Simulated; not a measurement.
# C$_{3}$H$_{4}$O: molecular dynamics (part 1 of 2)

System: C$_{3}$H$_{4}$O, SMILES CC#CO.
Method: RKS PBE-d4/def2-SVP.

The geometry comes from this level: PBE0-D4/def2-TZVP. Figures and captions count atoms from 1; the log counts them from 0 in places.

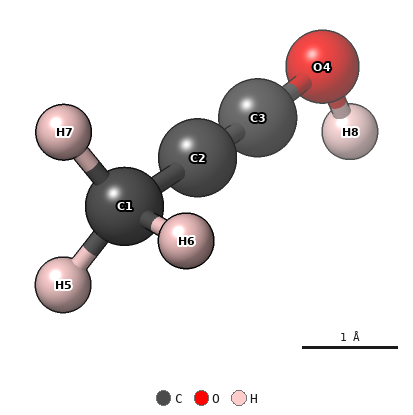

*The structure as given in the input (ball-and-stick view, seen at a tilt; atoms are numbered from 1 in the order of the input).*

Bond lengths as drawn: C–C 1.20 to 1.45 Å, C–H 1.09 Å, C–O 1.31 Å and H–O 0.96 Å.

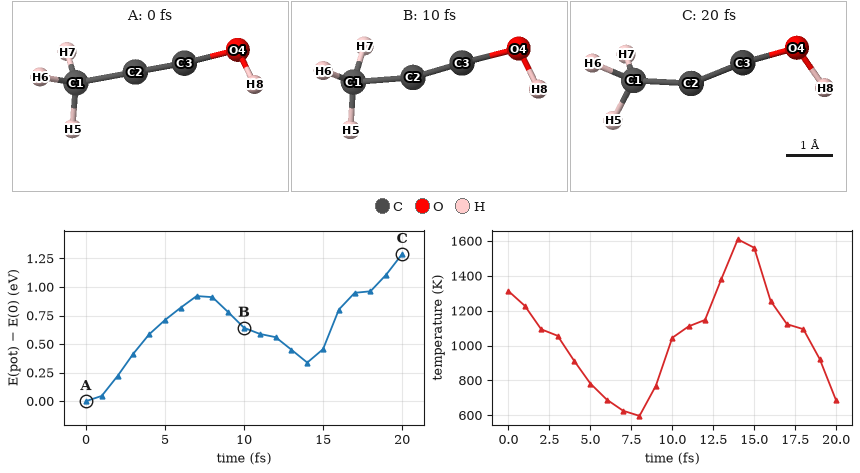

*Frames of the molecular dynamics (ball-and-stick, seen at a tilt) above the curves, on which the letters mark them.*

The trajectory kept here has 21 frames over 20 fs. The temperature starts at 1312 K, ranges from 596 to 1609 K and averages 1176 K over the second half. The potential energy ends 1.288 eV above its first value. After an unweighted best fit of the last frame on the first, the root-mean-square displacement is 0.31 Å.

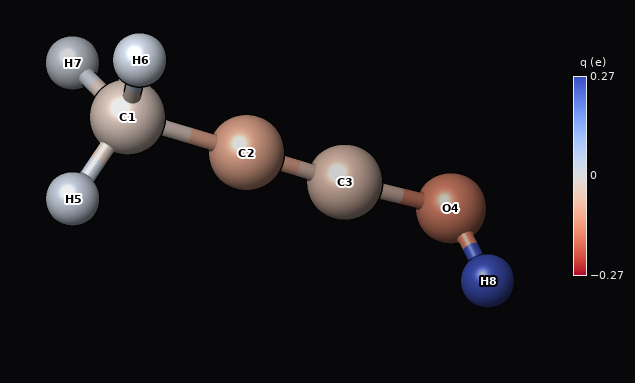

*Mulliken charges, as the colour of each atom (ball-and-stick view, seen at a tilt; atoms are numbered from 1 in the order of the input).*

By element: C −0.09 to −0.03, O −0.15 and H +0.02 to +0.26 e.

The input and output of the run follow.

Input:
```yaml
crystal:
  periodic: [false, false, false]
  atoms:
    - {symbol: C, position_ang: [-0.382641, 1.237875, -0.526528]}
    - {symbol: C, position_ang: [0.109404, -0.014151, 0.022358]}
    - {symbol: C, position_ang: [0.513803, -1.048747, 0.473621]}
    - {symbol: O, position_ang: [1.032753, -2.141145, 0.972737]}
    - {symbol: H, position_ang: [-1.122151, 1.061278, -1.311810]}
    - {symbol: H, position_ang: [-0.850415, 1.858817, 0.241830]}
    - {symbol: H, position_ang: [0.434568, 1.813680, -0.968369]}
    - {symbol: H, position_ang: [0.356879, -2.824707, 1.040362]}
basis:
  gaussian: {orbitals: def2-SVP}
hamiltonian: {xc: {name: PBE}, dispersion: d4}
md: {timestep: 1 fs, n_steps: 20, ensemble: nvt_langevin, temperature: 1500, initial_velocities: maxwell_boltzmann, friction: 0.01, seed: 114}
```

Run as:
```bash
dft run in.yaml --threads 2 --pin off --events-out ev --progress --plain --max-ram 4352MiB
```

Log:
```
Functional definition: PBE
  name "PBE"
  cite "Perdew, Burke & Ernzerhof, Phys. Rev. Lett. 77, 3865 (1996) doi:10.1103/PhysRevLett.77.3865"
  parent pbe
  parameter kappa = 0.804
  parameter beta = 0.06672455060314922
  exchange = pbe_x(kappa = kappa, mu = beta*pi^2/3)
  correlation = pbe_c(beta = beta)
849 factors; their error is unknown
mean field evaluation 1: about -5201.8642 eV, gradient 6.0e1 eV
mean field evaluation 2: about -5192.1183 eV, gradient 8.4e1 eV
mean field evaluation 4: about -5210.5916 eV, gradient 5.3e0 eV
mean field evaluation 8: about -5210.6445 eV, gradient 1.4e-1 eV
mean field evaluation 16: about -5210.6169 eV, gradient 8.4e-5 eV
mean field -5210.61686065 eV, -191.4866377461 hartree, gradient 8.4e-5 eV, S^2 0.000000; 0 other end points of the search recorded, 0 dependent functions left out
the calculation of the forces begins
reference -5210.61688684 eV, -191.4866387083 hartree; 15, 15 occupied and 61, 61 virtual orbitals, 849 factors
md step     0: t =     0.00 fs  T =  1312.5 K  F+E_penalty+E_count = -5210.71835183 eV  E_kin = 1.357230 eV  (25 SCF iters)
these checks for a lower state are left out or cut short: starts, cluster_reference, orbital_swaps, neighbouring_geometries, increment
849 factors; their error is unknown
mean field -5210.57065075 eV, -191.4849395634 hartree, gradient 1.7e-5 eV, S^2 0.000000; 0 other end points of the search recorded, 0 dependent functions left out
[... from here on the field's lines of each further geometry are left out, up to the last ...]
md step     1: t =     1.00 fs  T =  1227.8 K  F+E_penalty+E_count = -5210.67234813 eV  E_kin = 1.269624 eV  (29 SCF iters, 5 dispersion substeps)
md step     2: t =     2.00 fs  T =  1093.2 K  F+E_penalty+E_count = -5210.49823716 eV  E_kin = 1.130490 eV  (29 SCF iters, 5 dispersion substeps)
md step     3: t =     3.00 fs  T =  1055.9 K  F+E_penalty+E_count = -5210.30251285 eV  E_kin = 1.091936 eV  (29 SCF iters, 5 dispersion substeps)
md step     4: t =     4.00 fs  T =   913.9 K  F+E_penalty+E_count = -5210.13312272 eV  E_kin = 0.944996 eV  (28 SCF iters, 5 dispersion substeps)
md step     5: t =     5.00 fs  T =   782.1 K  F+E_penalty+E_count = -5210.00804459 eV  E_kin = 0.808703 eV  (29 SCF iters, 5 dispersion substeps)
md step     6: t =     6.00 fs  T =   690.0 K  F+E_penalty+E_count = -5209.89927197 eV  E_kin = 0.713496 eV  (29 SCF iters, 5 dispersion substeps)
md step     7: t =     7.00 fs  T =   625.8 K  F+E_penalty+E_count = -5209.79818228 eV  E_kin = 0.647111 eV  (29 SCF iters, 5 dispersion substeps)
md step     8: t =     8.00 fs  T =   596.2 K  F+E_penalty+E_count = -5209.80761267 eV  E_kin = 0.616562 eV  (28 SCF iters, 5 dispersion substeps)
md step     9: t =     9.00 fs  T =   769.3 K  F+E_penalty+E_count = -5209.93897762 eV  E_kin = 0.795500 eV  (29 SCF iters, 5 dispersion substeps)
md step    10: t =    10.00 fs  T =  1044.2 K  F+E_penalty+E_count = -5210.07577416 eV  E_kin = 1.079835 eV  (30 SCF iters, 5 dispersion substeps)
md step    11: t =    11.00 fs  T =  1109.9 K  F+E_penalty+E_count = -5210.12961913 eV  E_kin = 1.147764 eV  (30 SCF iters, 5 dispersion substeps)
md step    12: t =    12.00 fs  T =  1146.8 K  F+E_penalty+E_count = -5210.15812362 eV  E_kin = 1.185883 eV  (28 SCF iters, 5 dispersion substeps)
md step    13: t =    13.00 fs  T =  1382.3 K  F+E_penalty+E_count = -5210.26812267 eV  E_kin = 1.429446 eV  (29 SCF iters, 5 dispersion substeps)
md step    14: t =    14.00 fs  T =  1609.2 K  F+E_penalty+E_count = -5210.38055285 eV  E_kin = 1.664038 eV  (30 SCF iters, 5 dispersion substeps)
md step    15: t =    15.00 fs  T =  1560.9 K  F+E_penalty+E_count = -5210.26286572 eV  E_kin = 1.614047 eV  (30 SCF iters, 5 dispersion substeps)
md step    16: t =    16.00 fs  T =  1256.4 K  F+E_penalty+E_count = -5209.91627409 eV  E_kin = 1.299188 eV  (30 SCF iters, 5 dispersion substeps)
md step    17: t =    17.00 fs  T =  1122.5 K  F+E_penalty+E_count = -5209.76984270 eV  E_kin = 1.160708 eV  (27 SCF iters, 5 dispersion substeps)
md step    18: t =    18.00 fs  T =  1093.8 K  F+E_penalty+E_count = -5209.75641759 eV  E_kin = 1.131060 eV  (30 SCF iters, 5 dispersion substeps)
md step    19: t =    19.00 fs  T =   922.1 K  F+E_penalty+E_count = -5209.60979949 eV  E_kin = 0.953528 eV  (30 SCF iters, 5 dispersion substeps)
the calculation of the forces begins
reference -5209.33071716 eV, -191.4393728443 hartree; 15, 15 occupied and 61, 61 virtual orbitals, 849 factors
849 factors; their error is unknown
mean field evaluation 192: about -5209.3307 eV, gradient 1.2e-3 eV
mean field -5209.33069060 eV, -191.4393718683 hartree, gradient 1.7e-5 eV, S^2 0.000000; 1 other end points of the search recorded, 0 dependent functions left out
the calculation of the forces begins
reference -5209.33071716 eV, -191.4393728443 hartree; 15, 15 occupied and 61, 61 virtual orbitals, 849 factors
md step    20: t =    20.00 fs  T =   684.8 K  F+E_penalty+E_count = -5209.43034377 eV  E_kin = 0.708156 eV  (28 SCF iters, 5 dispersion substeps)
Total energy: -5209.43037032 eV, -191.4430350306 hartree
Atom 0 at    -0.420194     1.219142    -0.527325 Å, force    -1.729918     0.545213    -2.669911 eV/Å
Atom 1 at    -0.128006    -0.049135     0.153794 Å, force     3.546588    -3.154283     1.058038 eV/Å
Atom 2 at     0.630904    -1.040125     0.542376 Å, force    -3.690617     5.086978    -2.304395 eV/Å
Atom 3 at     1.277942    -2.111357     0.867396 Å, force    -1.934641    -3.060621     0.112836 eV/Å
Atom 4 at    -1.404435     1.442418    -1.113581 Å, force     0.120664    -1.232231     1.549569 eV/Å
Atom 5 at    -0.290512     2.184268    -0.093649 Å, force     0.100451     0.989871     2.147724 eV/Å
Atom 6 at     0.076409     1.571164    -1.462054 Å, force     1.464619    -1.357348    -0.274706 eV/Å
Atom 7 at     0.592957    -2.934067     0.748367 Å, force     2.122855     2.182422     0.380846 eV/Å
Dipole moment:    -0.125715    -0.296012    -0.118920 e Å
```

Trajectory as extended XYZ (Å, eV, eV/Å), 21 frames, from step=0 to step=20:
```
8
Properties=species:S:1:pos:R:3:forces:R:3 step=0 time_fs=0.0 energy=-5210.71835 temperature=1312.5
C    -0.3826    1.2379   -0.5265    0.1463  -0.3937   0.1806
C     0.1094   -0.0142    0.0224   -0.7512   1.9412  -0.8508
C     0.5138   -1.0487    0.4736    0.6699  -1.8288   0.7873
O     1.0328   -2.1411    0.9727    0.6798   0.0603   0.1454
H    -1.1222    1.0613   -1.3118   -0.3986  -0.0384  -0.4268
H    -0.8504    1.8588    0.2418   -0.2654   0.3800   0.3725
H     0.4346    1.8137   -0.9684    0.3975   0.3457  -0.2502
H     0.3569   -2.8247    1.0404   -0.4784  -0.4664   0.0420
8
Properties=species:S:1:pos:R:3:forces:R:3 step=1 time_fs=1.0 energy=-5210.67235 temperature=1227.8
C    -0.3875    1.2395   -0.5354    1.1841  -0.1126   0.7118
C     0.0933   -0.0090    0.0253   -0.3032   0.7003  -0.4183
C     0.5163   -1.0462    0.4779    0.4525  -1.0284   0.4407
O     1.0455   -2.1410    0.9717   -0.7606  -1.0485   0.1777
H    -1.1509    1.0301   -1.2693   -0.6859   0.1345  -0.8140
H    -0.8090    1.8346    0.2916   -0.1318   0.5070  -0.1099
H     0.4985    1.7544   -0.9941   -0.6022   0.1508   0.0299
H     0.3236   -2.8366    1.0232    0.8472   0.6968  -0.0179
8
Properties=species:S:1:pos:R:3:forces:R:3 step=2 time_fs=2.0 energy=-5210.49824 temperature=1093.2
C    -0.3904    1.2416   -0.5437    1.7755   0.0343   1.2013
C     0.0789   -0.0035    0.0286    0.1479  -0.4887   0.0071
C     0.5194   -1.0434    0.4831    0.2419  -0.2964   0.1159
O     1.0589   -2.1425    0.9689   -1.6389  -1.4858   0.1190
H    -1.1794    1.0004   -1.2346   -0.7624   0.3237  -0.9504
H    -0.7711    1.8133    0.3408    0.0230   0.5286  -0.7244
H     0.5545    1.6907   -1.0185   -1.3789   0.1651   0.2276
H     0.3011   -2.8395    1.0072    1.5920   1.2192   0.0040
8
Properties=species:S:1:pos:R:3:forces:R:3 step=3 time_fs=3.0 energy=-5210.30251 temperature=1055.9
C    -0.3910    1.2453   -0.5513    1.6785  -0.1941   1.3667
C     0.0637    0.0015    0.0324    0.5989  -1.6289   0.4326
C     0.5243   -1.0409    0.4878   -0.0023   0.3801  -0.1922
O     1.0723   -2.1458    0.9655   -2.0150  -1.4383   0.0263
H    -1.2147    0.9732   -1.2109   -0.3890   0.6124  -0.7050
H    -0.7321    1.7949    0.3819    0.0941   0.5859  -1.2327
H     0.5976    1.6203   -1.0346   -1.8040   0.3801   0.2578
H     0.2966   -2.8360    0.9932    1.8388   1.3028   0.0464
8
Properties=species:S:1:pos:R:3:forces:R:3 step=4 time_fs=4.0 energy=-5210.13312 temperature=913.9
C    -0.3895    1.2502   -0.5576    0.9634  -0.7702   1.2499
C     0.0480    0.0035    0.0375    0.9263  -2.4586   0.7525
C     0.5299   -1.0387    0.4929   -0.2006   0.8549  -0.4175
O     1.0858   -2.1501    0.9623   -1.9842  -1.0556  -0.0700
H    -1.2584    0.9522   -1.1982    0.3770   0.9641  -0.2105
H    -0.6977    1.7808    0.4092    0.1220   0.6891  -1.5436
H     0.6244    1.5456   -1.0427   -1.8909   0.7131   0.1476
H     0.3086   -2.8260    0.9812    1.6871   1.0633   0.0916
8
Properties=species:S:1:pos:R:3:forces:R:3 step=5 time_fs=5.0 energy=-5210.00804 temperature=782.1
C    -0.3870    1.2558   -0.5626    0.0035  -1.4921   1.1422
C     0.0338    0.0031    0.0438    1.0825  -2.9093   0.9317
C     0.5346   -1.0372    0.4974   -0.2984   1.0999  -0.5348
O     1.0988   -2.1543    0.9594   -1.3563  -0.1734  -0.1735
H    -1.3011    0.9417   -1.1912    1.1129   1.2301   0.2098
H    -0.6698    1.7724    0.4197    0.1205   0.8370  -1.6113
H     0.6307    1.4741   -1.0438   -1.6015   1.0917  -0.1078
H     0.3394   -2.8061    0.9689    0.9369   0.3161   0.1436
```

Cost: the run behind this (8 atoms in its input) took 12 s of wall time on 2 threads of Intel Xeon Platinum 8488C. The host was shared with other jobs. The program was a development build.
